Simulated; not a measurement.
# VPt₃: density of states by spin

VPt₃, cubic, space group Pm3̄m (No. 221); a = 3.870 Å. Calculated with the LDA functional (a plane-wave cutoff of 420 eV and 10 × 10 × 10 k-points); the density of states was taken on 12 × 12 × 12 k-points. Moments: V 1.3 μB, on a single atom of the cell. Other orders can lie lower.

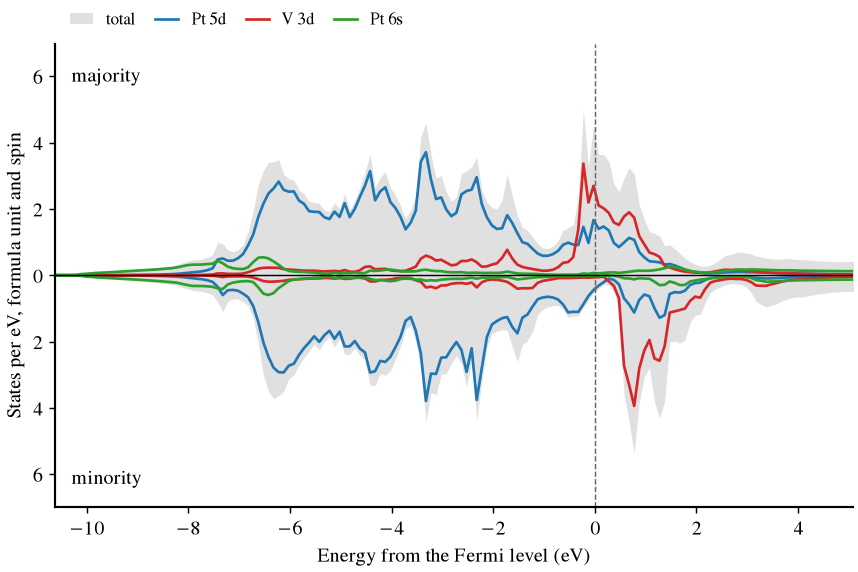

Filled majority states outnumber filled minority ones by 1.23 per formula unit: that is the net spin moment in μB. At the Fermi level the two spins have 4.3 (majority) and 0.51 (minority) states per eV and formula unit. Majority states prevail there. Averaged over filled and empty states, the V 3d states of the two spins are centred at −0.7 and 0.3 eV, an exchange splitting of 1.0 eV. Functionals of this kind give a moment to some metals in which none is measured.

Spin–orbit coupling is left out; with Pt it would split and shift some states.

The run (SCF, states at listed k-points, bands and DOS, LDA, spin-polarised, VPt3, 4 atoms, k-mesh 10×10×10, cutoff 420 eV, dense mesh 12×12×12) took 11 s on 4 threads of Intel Xeon Platinum 8559C (Emerald Rapids), shared host.
